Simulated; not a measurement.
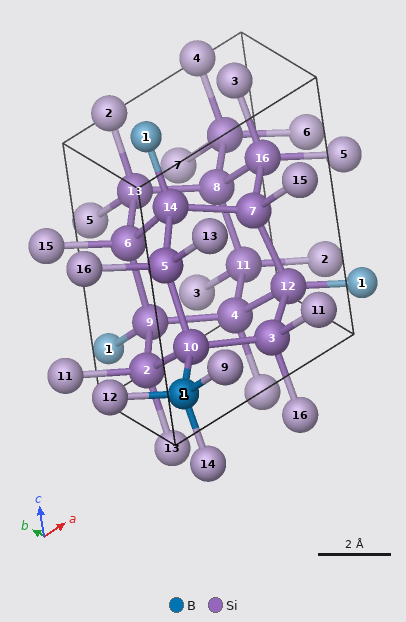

Fig. 1: The input geometry (ball-and-stick view of the cell of the calculation, seen slightly off an axis; neighbours outside the cell are drawn fainter; atoms are numbered from 1 in the order of the input).

**Geometry relaxation of Si₁₅B (charge −1)**

The run: geometry relaxation of Si₁₅B (defect cell, 16 atoms in the cell, total charge −1). Method and program: DFT PBE, scalar-relativistic, plane waves, PAW, no spin polarisation.

The structure derives from an entry of the Crystallography Open Database. Figures and captions count atoms from 1; the log counts them from 0 in places.

### Input
```yaml
crystal:
  lattice:
    - [0.0, 5.46967665, -5.46967665]
    - [5.46967665, 5.46967665, 0.0]
    - [5.46967665, 0.0, -5.46967665]
  atoms:
    - { symbol: B, position: [0.125, 0.125, 0.125] }
    - { symbol: Si, position: [0.1277823222, 0.6222176778, 0.1277823222] }
    - { symbol: Si, position: [0.6222176778, 0.1277823222, 0.1277823222] }
    - { symbol: Si, position: [0.6222176778, 0.6222176778, 0.1277823222] }
    - { symbol: Si, position: [0.1277823222, 0.1277823222, 0.6222176778] }
    - { symbol: Si, position: [0.1277823222, 0.6222176778, 0.6222176778] }
    - { symbol: Si, position: [0.6222176778, 0.1277823222, 0.6222176778] }
    - { symbol: Si, position: [0.625, 0.625, 0.625] }
    - { symbol: Si, position: [0.2386978132, 0.7839065604, 0.2386978132] }
    - { symbol: Si, position: [0.2386978132, 0.2386978132, 0.2386978132] }
    - { symbol: Si, position: [0.7511355214, 0.7511355214, 0.2465934359] }
    - { symbol: Si, position: [0.7839065604, 0.2386978132, 0.2386978132] }
    - { symbol: Si, position: [0.2465934359, 0.7511355214, 0.7511355214] }
    - { symbol: Si, position: [0.2386978132, 0.2386978132, 0.7839065604] }
    - { symbol: Si, position: [0.7511355214, 0.7511355214, 0.7511355214] }
    - { symbol: Si, position: [0.7511355214, 0.2465934359, 0.7511355214] }
  host:
    lattice:
      - [0.0, 2.734838325, 2.734838325]
      - [2.734838325, 0.0, 2.734838325]
      - [2.734838325, 2.734838325, 0.0]
    atoms:
      - { symbol: Si, position: [0.75, 0.75, 0.75] }
      - { symbol: Si, position: [0.5, 0.5, 0.5] }
total_charge: -1
basis:
  ecutwfc: 420
  xc_grid: 2
kpoints:
  mp_grid: { grid: [2, 2, 2], shift: [0.0, 0.0, 0.0] }
hamiltonian:
  xc: pbe
scf:
  occupations: { method: gaussian, width: 0.01 }
output:
  forces: true
  stress: false
  eigenvalues: true
  charged_corrections:
    defect_position: [0.125, 0.125, 0.125]
    epsilon: [[12.9813, 0.0, 0.0], [0.0, 12.9813, 0.0], [0.0, 0.0, 12.9813]]
relax:
  adjacent_minimum: "off"
  f_tol: 0.025
  max_steps: 45
```

Machine: 2 threads of Arm Neoverse V2, 24 GiB of memory available, shared host.

Launched with:
```bash
dft run input.yaml --threads 2 --pin off --max-ram 5120MiB --backend cpu --events-out ev --progress --plain --runs-dir out
```

### Log
```
Engine: dft, aarch64-unknown-linux-gnu
Pseudopotentials: kind: paw
Pseudopotential: B, paw, valence charge 3, recommended cutoff 420 eV (normal), B.paw
Pseudopotential: Si, paw, valence charge 4, recommended cutoff 420 eV (normal), Si.paw
Functional definition: PBE
  parameter kappa = 0.804
  parameter beta = 0.06672455060314922
  exchange = pbe_x(kappa = kappa, mu = beta*pi^2/3)
  correlation = pbe_c(beta = beta)
Crystal: 16 atoms, lattice volume = 327.277 Å³
Basis set: ecut = 420 eV, 6375 PW (Γ), exchange–correlation on 108×108×108 points (8 copies of the dense FFT grid, shifted against one another)
Bands: 48, of which v1, the nominal top of the filled ones, is band 32 counted from 1 (31 counted from 0)
Symmetry: 24 space group operations
Space group: F-43m (ITA 216), of the structure as read, at distance tolerance 6.9e-5 Å
k-points: 3 of 8
Non-local potential: B, projectors of the file, l = 0: 2, l = 1: 2, l = 2: 1
Non-local potential: Si, projectors of the file, l = 0: 2, l = 1: 2, l = 2: 2
PAW form: soft (Blöchl's): semilocal exchange-correlation on the pseudo side does not see the compensation charge
PAW one-centre angular grid: B, 110 points (default); XC on 64 Gauss nodes
PAW one-centre angular grid: Si, 110 points (default); XC on 64 Gauss nodes
Initial density: superposition of atomic densities (neutral atoms scaled as one to the charged cell's electrons: chi_scale 0, normalization atom), corrected by the library's trained network
Initial wavefunctions: pseudopotential atomic-orbital guess
Functional: x = pbe(κ = 0.804, μ = 0.2195149727645171), c = pbe(β = 0.06672455060314922)
SCF iter   1: F=—  HF=-9684.789514 eV  |F-HF|=—  |Δ(HF+E_count)|=         —  Δρ=1.67e-3  dr2=2.49e-2  ethr=1.77e-3  ⟨swp⟩=8.7  Hψ=770  notcnv=0  defer=6
preconditioner: auto → Resta (q_TF=auto, 2.079 Å⁻¹)  ε∞=5.5  [insulator: Δε(μ)=0.503 eV  Ē_g=7.749 eV  σ=0.010 eV  W_gap=1.00  n_scr=58 (ndim 8)  ℏωp=16.4 eV  f_vac=0.000  D(μ)=0.00/eV (n_scr^D=0)  ε∞_Penn≈5.5]
SCF iter   2: F=—  HF=-9684.786218 eV  |F-HF|=—  |Δ(HF+E_count)|=   3.30e-3  Δρ=7.45e-4  dr2=5.16e-3  ethr=3.90e-5  ⟨swp⟩=2.7  Hψ=278  notcnv=0  defer=22
SCF iter   3: F=—  HF=-9684.785509 eV  |F-HF|=—  |Δ(HF+E_count)|=   7.09e-4  Δρ=2.89e-4  dr2=6.21e-4  ethr=8.05e-6  ⟨swp⟩=2.7  Hψ=219  notcnv=0  defer=22
SCF iter   4: F=—  HF=-9684.785549 eV  |F-HF|=—  |Δ(HF+E_count)|=   3.99e-5  Δρ=8.10e-5  dr2=4.65e-5  ethr=9.70e-7  ⟨swp⟩=2.0  Hψ=199  notcnv=0  defer=22
iter 5 did not close the SCF: its close was put off for the readings that it lacked (scf_convergence_deferred on its scf_iter line)
SCF iter   5: F=-9684.785578 eV  HF=-9684.785575 eV  |F-HF|=2.29e-6  |Δ(HF+E_count)|=   2.62e-5  Δρ=2.03e-5  dr2=1.97e-6  ethr=7.27e-8  ⟨swp⟩=2.3  Hψ=201  notcnv=0  defer=22
SCF iter   6: F=-9684.785578 eV  HF=-9684.785578 eV  |F-HF|=9.17e-8  |Δ(HF+E_count)|=   2.87e-6  Δρ=3.96e-6  dr2=7.01e-8  ethr=3.08e-9  ⟨swp⟩=13.7  Hψ=777  notcnv=0
SCF 1 converged in 6 iterations: F = -9684.785578 eV  dr2 = 7.01e-8
  greatest PAW one-centre occupation: 0.626 electrons in one spin orbital (limit 2), on the Si atom at site 12 (counted from 0), in its partial waves of l = 0
relax step   1: F+E_penalty+E_count = -9684.78557834 eV  Δ(F+E_penalty+E_count) = +0.000e0 eV  max|allowed force component| = 8.658e-2 eV/Å  Δτ_max = 0.0000 Å  (6 SCF iters, dr2 threshold 1.56e-5 eV, accepted)
Initial density: handed on by an earlier stage of this run
Initial wavefunctions: those handed on with the density
iter 1 solved again at ethr=2.99e-6 eV; its pass at ethr=3.10e-3 eV (dr2=1.91e-3 eV) is discarded
SCF iter   1: F=—  HF=-9684.789623 eV  |F-HF|=—  |Δ(HF+E_count)|=         —  Δρ=5.91e-4  dr2=1.95e-3  ethr=2.99e-6  ⟨swp⟩=2.3  Hψ=434  notcnv=0  defer=22
preconditioner: auto → Resta (q_TF=auto, 2.079 Å⁻¹)  ε∞=5.5  [insulator: Δε(μ)=0.524 eV  Ē_g=7.757 eV  σ=0.010 eV  W_gap=1.00  n_scr=58 (ndim 8)  ℏωp=16.4 eV  f_vac=0.000  D(μ)=0.00/eV (n_scr^D=0)  ε∞_Penn≈5.5]
SCF iter   2: F=—  HF=-9684.789211 eV  |F-HF|=—  |Δ(HF+E_count)|=   4.12e-4  Δρ=2.96e-4  dr2=5.38e-4  ethr=2.99e-6  ⟨swp⟩=3.0  Hψ=211  notcnv=0  defer=22
SCF iter   3: F=—  HF=-9684.789060 eV  |F-HF|=—  |Δ(HF+E_count)|=   1.51e-4  Δρ=9.03e-5  dr2=4.88e-5  ethr=8.40e-7  ⟨swp⟩=2.0  Hψ=178  notcnv=0  defer=22
SCF iter   4: F=—  HF=-9684.788974 eV  |F-HF|=—  |Δ(HF+E_count)|=   8.61e-5  Δρ=1.96e-5  dr2=1.75e-6  ethr=7.63e-8  ⟨swp⟩=2.3  Hψ=201  notcnv=0  defer=22
SCF iter   5: F=-9684.788975 eV  HF=-9684.788975 eV  |F-HF|=4.25e-8  |Δ(HF+E_count)|=   9.35e-7  Δρ=3.39e-6  dr2=7.08e-8  ethr=1.56e-10  ⟨swp⟩=11.7  Hψ=810  notcnv=0
SCF 2 converged in 5 iterations: F = -9684.788975 eV  dr2 = 7.08e-8
  greatest PAW one-centre occupation: 0.626 electrons in one spin orbital (limit 2), on the Si atom at site 14 (counted from 0), in its partial waves of l = 0
relax step   2: F+E_penalty+E_count = -9684.78897480 eV  Δ(F+E_penalty+E_count) = -3.396e-3 eV  max|allowed force component| = 3.661e-2 eV/Å  Δτ_max = 0.0098 Å  (5 SCF iters, accepted)
SCF iter   1: F=—  HF=-9684.789365 eV  |F-HF|=—  |Δ(HF+E_count)|=         —  Δρ=1.07e-4  dr2=7.62e-5  ethr=1.39e-6  ⟨swp⟩=2.7  Hψ=293  notcnv=0  defer=22
preconditioner: auto → Resta (q_TF=auto, 2.079 Å⁻¹)  ε∞=5.5  [insulator: Δε(μ)=0.526 eV  Ē_g=7.756 eV  σ=0.010 eV  W_gap=1.00  n_scr=58 (ndim 8)  ℏωp=16.4 eV  f_vac=0.000  D(μ)=0.00/eV (n_scr^D=0)  ε∞_Penn≈5.5]
SCF iter   2: F=—  HF=-9684.789284 eV  |F-HF|=—  |Δ(HF+E_count)|=   8.13e-5  Δρ=5.47e-5  dr2=1.38e-5  ethr=1.19e-7  ⟨swp⟩=2.0  Hψ=203  notcnv=0  defer=22
SCF iter   3: F=—  HF=-9684.789281 eV  |F-HF|=—  |Δ(HF+E_count)|=   2.67e-6  Δρ=1.76e-5  dr2=1.69e-6  ethr=2.16e-8  ⟨swp⟩=2.0  Hψ=179  notcnv=0  defer=22
SCF iter   4: F=-9684.789281 eV  HF=-9684.789281 eV  |F-HF|=4.94e-9  |Δ(HF+E_count)|=   2.60e-7  Δρ=3.30e-6  dr2=6.33e-8  ethr=1.56e-10  ⟨swp⟩=9.0  Hψ=718  notcnv=0
SCF 3 converged in 4 iterations: F = -9684.789281 eV  dr2 = 6.33e-8
relax step   3: F+E_penalty+E_count = -9684.78928075 eV  Δ(F+E_penalty+E_count) = -3.060e-4 eV  max|allowed force component| = 9.613e-3 eV/Å  Δτ_max = 0.0020 Å  (4 SCF iters, accepted)
```

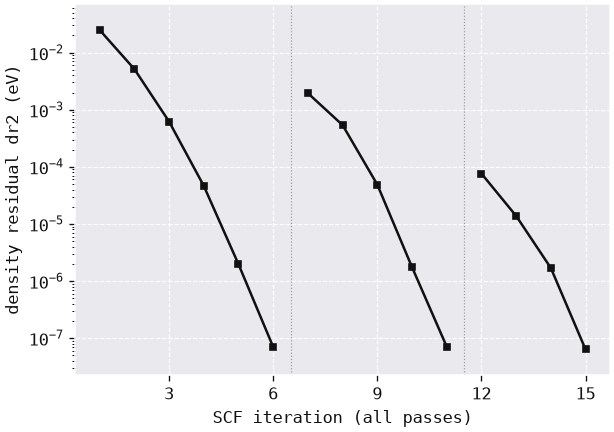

Fig. 2: Convergence of the self-consistent field: density residual dr2 against the SCF iteration. The dotted lines part the SCF passes of the relaxation: geometry steps, rejected trials and re-solves on a re-selected basis. The passes take 6, 5 and 4 iterations.

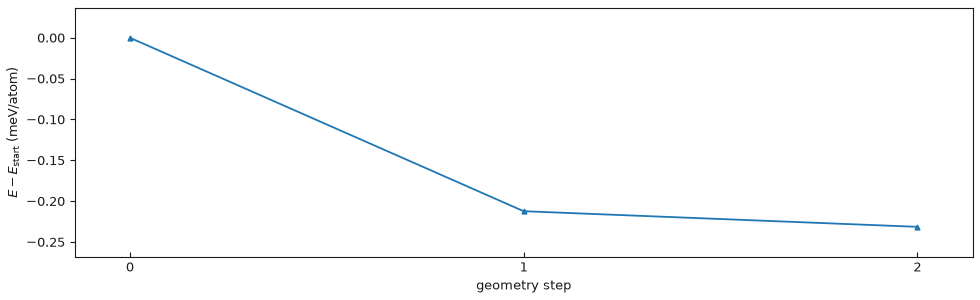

Fig. 3: Progress of the relaxation, step by step (the first geometry is step 0 here and step 1 in the log). The largest moves, 0.010 Å, are those of Si9, Si10, Si12 and Si14. B stays in place. The lattice vectors keep their values. Among the contacts that change: B1–Si10 2.154 → 2.165 Å. The energy falls by 0.2 meV per atom in 2 geometry steps. Largest force component: 0.087 eV/Å at the start, 0.0096 eV/Å at the end. (Atoms are counted from 1 in the order of the input.)

```
SCF converged after 4 iterations
Free energy (F): -9684.789281 eV
Harris-Foulkes:  -9684.789281 eV  (|F-HF|=4.94e-9)
Internal energy: -9684.789281 eV  (E = F + TS)
E sigma→0 (E₀):  -9684.789281 eV
Fermi energy:    6.152246 eV
--- Per-component energies (eV) ---
  E_band       = 57.467634
  E_kinetic    = 652.208560
  E_local      = -468.061046  (includes V_loc(G=0)·N_el)
  E_nonlocal   = 398.072348
  E_hartree    = 128.440407
  E_xc         = -861.850152
  E_vxc        = -741.793320  (∫ρ·V_xc dr)
  E_paw        = -7770.237887  (= ΣΔE_a)
  E_vpaw       = -39.839076  (= ΣTr[D̂ρ^β])
  E_aug_tail   = 0.000090  (compensation charges beyond the density's cutoff)
  E_ewald      = -1763.361600
  E_smearing   = -0.000000  (= −TS)
  E_closure    = 0.000000  (closes the sum)
  E_deformation_potential = -11.948516  (in the stress; not in F)
  Σ components = -9684.789281   (vs F -9684.789281, Δ=0.00e0)
--- Forces (eV/Å), atoms counted from 1 ---
  atom   1  B      0.00000000     0.00000000    -0.00000000
  atom   2  Si     0.00000000     0.00000000    -0.00961277
  atom   3  Si     0.00961277     0.00000000     0.00000000
  atom   4  Si     0.00000000    -0.00961277     0.00000000
  atom   5  Si     0.00000000     0.00961277     0.00000000
  atom   6  Si    -0.00961277     0.00000000    -0.00000000
  atom   7  Si     0.00000000     0.00000000     0.00961277
  atom   8  Si     0.00000000     0.00000000     0.00000000
  atom   9  Si    -0.00381616    -0.00381616    -0.00381616
  atom  10  Si     0.00381616     0.00381616    -0.00381616
  atom  11  Si     0.00097934    -0.00097934    -0.00097934
  atom  12  Si     0.00381616    -0.00381616     0.00381616
  atom  13  Si    -0.00097934     0.00097934    -0.00097934
  atom  14  Si    -0.00381616     0.00381616     0.00381616
  atom  15  Si    -0.00097934    -0.00097934     0.00097934
  atom  16  Si     0.00097934     0.00097934     0.00097934
  max |Σ_I F_I| component: 1.70e-16 eV/Å
--- Charged-cell corrections in eV (Makov–Payne, q = -1.000 e, ε = 12.981) ---
  F (periodic)     = -9684.789281  (uncorrected; the corrections below are reported, never added to it)
  E_corr1          = +0.232455  (monopole, q²α_M/2εL)
  F Makov-Payne    = -9684.556826  (F + E_corr1; no measured alignment; for a localised charge, not one spread in a band: unchecked)
  no potential alignment in this run, which stands beside a crystal: run the host's input off dft write-host-input, and read the two finished runs by dft place-levels (neither reads a slab, a wire or a sheet, whose cell leaves a vacuum)
--- Band table (eV) ---
  k-point 0: bands = ["-5.9222", "-3.6566", "-3.6566", "-3.6566", "-3.5510", "-1.8861", "-1.8861", "-1.8614", "-1.8614", "-1.8614", "-1.7753", "-1.0831", "-1.0831", "-1.0831", "-0.6984", "3.0207", "3.0207", "3.0207", "3.0977", "3.0977", "3.0977", "4.6012", "4.6012", "4.6012", "4.6544", "4.6544", "4.6544", "4.8661", "4.8661", "5.8893", "5.8893", "5.8893", "6.4151", "6.4151", "6.5781", "6.5781", "6.5781", "6.7199", "7.0661", "7.2734", "7.2734", "7.2734", "8.3767", "8.3767", "8.3767", "8.7748", "9.0636", "9.0636"]
  k-point 1: bands = ["-5.2162", "-5.0558", "-3.3635", "-3.3635", "-3.2918", "-3.1875", "-3.1875", "-3.0793", "-0.5121", "-0.5121", "-0.4747", "-0.4747", "-0.4747", "-0.1936", "1.9357", "1.9871", "2.3171", "2.3362", "2.3362", "2.4124", "2.4124", "2.5420", "3.5972", "3.6622", "3.6622", "3.7269", "3.7723", "3.7723", "5.0839", "5.0839", "5.1926", "5.1926", "7.2402", "7.2801", "7.2801", "7.3259", "7.3259", "7.4982", "7.6534", "7.8369", "9.2056", "9.2056", "9.3790", "9.3790", "9.9626", "10.0558", "10.0558", "10.3535"]
  k-point 2: bands = ["-4.8789", "-4.8682", "-3.9467", "-3.9467", "-3.8568", "-3.8482", "-1.7194", "-1.7065", "-1.7065", "-1.6294", "0.3996", "0.3996", "0.4282", "0.5334", "1.9975", "2.0483", "2.0649", "2.0649", "2.1161", "2.1161", "2.2424", "2.3423", "2.3635", "2.4177", "3.9201", "3.9201", "4.0969", "4.0969", "4.5138", "4.5264", "4.5264", "4.7450", "6.9370", "6.9556", "8.0754", "8.2620", "8.2620", "8.2728", "8.8509", "8.8935", "9.9666", "9.9666", "9.9839", "10.0334", "10.3476", "10.5374", "10.5612", "10.5612"]
--- Relaxed structure (3 steps of the walk, 3 accepted, 0 SCFs on fresh bases) ---
  F+E_penalty+E_count = -9684.78928075 eV   max|allowed force component| = 9.613e-3 eV/Å
  atoms:
    - { symbol: B, position: [0.125, 0.125, 0.125] }
    - { symbol: Si, position: [0.1274945209872258, 0.6225054790127742, 0.1274945209872258] }
    - { symbol: Si, position: [0.6225054790127742, 0.1274945209872258, 0.1274945209872258] }
    - { symbol: Si, position: [0.6225054790127742, 0.6225054790127742, 0.1274945209872258] }
    - { symbol: Si, position: [0.1274945209872258, 0.1274945209872258, 0.6225054790127742] }
    - { symbol: Si, position: [0.1274945209872258, 0.6225054790127742, 0.6225054790127742] }
    - { symbol: Si, position: [0.6225054790127742, 0.1274945209872258, 0.6225054790127742] }
    - { symbol: Si, position: [0.625, 0.625, 0.625] }
    - { symbol: Si, position: [0.23923890330764577, 0.7822832900770625, 0.23923890330764577] }
    - { symbol: Si, position: [0.23923890330764577, 0.23923890330764577, 0.23923890330764577] }
    - { symbol: Si, position: [0.7509872732774567, 0.7509872732774567, 0.2470381801676298] }
    - { symbol: Si, position: [0.7822832900770625, 0.23923890330764574, 0.23923890330764574] }
    - { symbol: Si, position: [0.2470381801676298, 0.7509872732774567, 0.7509872732774567] }
    - { symbol: Si, position: [0.23923890330764574, 0.23923890330764574, 0.7822832900770625] }
    - { symbol: Si, position: [0.7509872732774567, 0.7509872732774567, 0.7509872732774567] }
    - { symbol: Si, position: [0.7509872732774567, 0.2470381801676298, 0.7509872732774567] }
```

### Trajectory as extended XYZ (Å, eV, eV/Å), 3 frames, from step=1 to step=3
```
16
Lattice="0.0000 5.4697 -5.4697 5.4697 5.4697 0.0000 5.4697 0.0000 -5.4697" Properties=species:S:1:pos:R:3:forces:R:3 step=1 energy=-9684.78558
B     1.3674    1.3674   -1.3674    0.0000   0.0000   0.0000
Si    4.1023    4.1023   -1.3979    0.0000   0.0000   0.0390
Si    1.3979    4.1023   -4.1023   -0.0390   0.0000   0.0000
Si    4.1023    6.8067   -4.1023    0.0000   0.0390   0.0000
Si    4.1023    1.3979   -4.1023    0.0000  -0.0390   0.0000
Si    6.8067    4.1023   -4.1023    0.0390   0.0000   0.0000
Si    4.1023    4.1023   -6.8067    0.0000   0.0000  -0.0390
Si    6.8371    6.8371   -6.8371    0.0000   0.0000   0.0000
Si    5.5933    5.5933   -2.6112   -0.0866  -0.0866  -0.0866
Si    2.6112    2.6112   -2.6112    0.0866   0.0866  -0.0866
Si    5.4573    8.2169   -5.4573    0.0218  -0.0218  -0.0218
Si    2.6112    5.5933   -5.5933    0.0866  -0.0866   0.0866
Si    8.2169    5.4573   -5.4573   -0.0218   0.0218  -0.0218
Si    5.5933    2.6112   -5.5933   -0.0866   0.0866   0.0866
Si    8.2169    8.2169   -8.2169   -0.0218  -0.0218   0.0218
Si    5.4573    5.4573   -8.2169    0.0218   0.0218   0.0218
16
Lattice="0.0000 5.4697 -5.4697 5.4697 5.4697 0.0000 5.4697 0.0000 -5.4697" Properties=species:S:1:pos:R:3:forces:R:3 step=2 energy=-9684.78897
B     1.3674    1.3674   -1.3674    0.0000   0.0000   0.0000
Si    4.1023    4.1023   -1.3927    0.0000   0.0000  -0.0366
Si    1.3927    4.1023   -4.1023    0.0366   0.0000   0.0000
Si    4.1023    6.8118   -4.1023    0.0000  -0.0366   0.0000
Si    4.1023    1.3927   -4.1023    0.0000   0.0366   0.0000
Si    6.8118    4.1023   -4.1023   -0.0366   0.0000   0.0000
Si    4.1023    4.1023   -6.8118    0.0000   0.0000   0.0366
Si    6.8371    6.8371   -6.8371    0.0000   0.0000   0.0000
Si    5.5876    5.5876   -2.6169   -0.0066  -0.0066  -0.0066
Si    2.6169    2.6169   -2.6169    0.0066   0.0066  -0.0066
Si    5.4594    8.2148   -5.4594   -0.0064   0.0064   0.0064
Si    2.6169    5.5876   -5.5876    0.0066  -0.0066   0.0066
Si    8.2148    5.4594   -5.4594    0.0064  -0.0064   0.0064
Si    5.5876    2.6169   -5.5876   -0.0066   0.0066   0.0066
Si    8.2148    8.2148   -8.2148    0.0064   0.0064  -0.0064
Si    5.4594    5.4594   -8.2148   -0.0064  -0.0064  -0.0064
16
Lattice="0.0000 5.4697 -5.4697 5.4697 5.4697 0.0000 5.4697 0.0000 -5.4697" Properties=species:S:1:pos:R:3:forces:R:3 step=3 energy=-9684.78928
B     1.3674    1.3674   -1.3674    0.0000   0.0000   0.0000
Si    4.1023    4.1023   -1.3947    0.0000   0.0000  -0.0096
Si    1.3947    4.1023   -4.1023    0.0096   0.0000   0.0000
Si    4.1023    6.8098   -4.1023    0.0000  -0.0096   0.0000
Si    4.1023    1.3947   -4.1023    0.0000   0.0096   0.0000
Si    6.8098    4.1023   -4.1023   -0.0096   0.0000   0.0000
Si    4.1023    4.1023   -6.8098    0.0000   0.0000   0.0096
Si    6.8371    6.8371   -6.8371    0.0000   0.0000   0.0000
Si    5.5874    5.5874   -2.6171   -0.0038  -0.0038  -0.0038
Si    2.6171    2.6171   -2.6171    0.0038   0.0038  -0.0038
Si    5.4589    8.2153   -5.4589    0.0010  -0.0010  -0.0010
Si    2.6171    5.5874   -5.5874    0.0038  -0.0038   0.0038
Si    8.2153    5.4589   -5.4589   -0.0010   0.0010  -0.0010
Si    5.5874    2.6171   -5.5874   -0.0038   0.0038   0.0038
Si    8.2153    8.2153   -8.2153   -0.0010  -0.0010   0.0010
Si    5.4589    5.4589   -8.2153    0.0010   0.0010   0.0010
```

### Key numbers

| quantity | value |
| --- | --- |
| outcome | converged |
| electrons treated | 64 |
| free energy | −9684.7893 eV |
| Fermi energy | 6.152 eV |
| gap on the k-point mesh | 0.53 eV |
| final volume | 327.28 Å³ |
| largest force (length of the vector) at the end | 0.010 eV/Å |
| wall time | 5 s (CPU time 8.3 s) |
| peak memory | 0.58 GiB |
